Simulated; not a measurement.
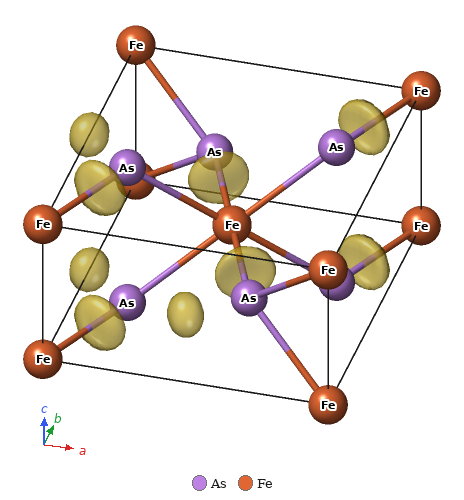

*FeAs2. Isosurface of the ELF at 0.7 (yellow), seen at an oblique angle. Only the valence region is drawn (cores and ρ < 0.01 e/Å³ removed). Sticks mark near contacts.*

Space group Pnnm; the program warned that a starting moment wasn't kept; spin-polarised, but the moments vanished.

Method: Kohn-Sham DFT of a periodic cell, BLYP with D3(BJ), built-in PAW.

In a PAW calculation such maps are meaningful between the atoms, not at the nuclei.

The calculation's input:

```
crystal:
  lattice:
    - [5.3012, 0.0, 0.0]
    - [0.0, 5.9858, 0.0]
    - [0.0, 0.0, 2.8822]
  atoms:
    - { symbol: As, position: [0.3237, 0.8624, 0.5] }
    - { symbol: As, position: [0.6763, 0.1376, 0.5] }
    - { symbol: As, position: [0.8237, 0.6376, 0.0] }
    - { symbol: As, position: [0.1763, 0.3624, 0.0] }
    - { symbol: Fe, position: [0.5, 0.5, 0.5], spin: 3.0 }
    - { symbol: Fe, position: [0.0, 0.0, 0.0], spin: 3.0 }
hamiltonian:
  xc: blyp
  pseudopotentials: { kind: paw }
  dispersion: d3bj
magnetization:
  spin_polarized: true
kpoints:
  mp_grid: { grid: [5, 5, 9] }
scf:
  occupations: { method: fermi_dirac, width: 0.05 }
output:
  forces: true
  stress: true
  write_density: true
  write_potential: true
  elf: true
  volumetric_format: npy
relax:
  f_tol: 0.01
  max_steps: 40
  cell: { stress_tol: 0.05 }
```

Command:

```sh
dft run input.yaml --threads 2 --pin off --max-ram 5632MiB --backend cpu --events-out ev --progress --plain --runs-dir out
```

Below, planes, directions and counts refer to the conventional cell (a = 5.26 Å, b = 5.96 Å, c = 2.88 Å, α = 90.00°, β = 90.00°, γ = 90.00°).

The fields are those of the run's last geometry, not of the input's.

Describe the localisation domains.

Answer. At this value the surface marks out two regions between bonded As–As atoms (shared pairs) and four lobes of the valence shell of As pointing towards Fe (polar bonds), counted in one cell of 6 atoms. Any copies at cell faces, edges or corners count once.

Values along the shortest contacts:
Fe–As (2.35 Å): the ELF peaks at about 0.75 between the atoms. As–As (2.50 Å): the ELF peaks at about 0.80 between the atoms; localised, covalent bonding.

The BLYP+D3(BJ) cell relaxation behind this (6 atoms in its input) needed 33 s on 2 threads of AMD EPYC 9R45 (Zen 5), with a peak memory of 0.73 GiB. The host was shared, and the program was a development build.
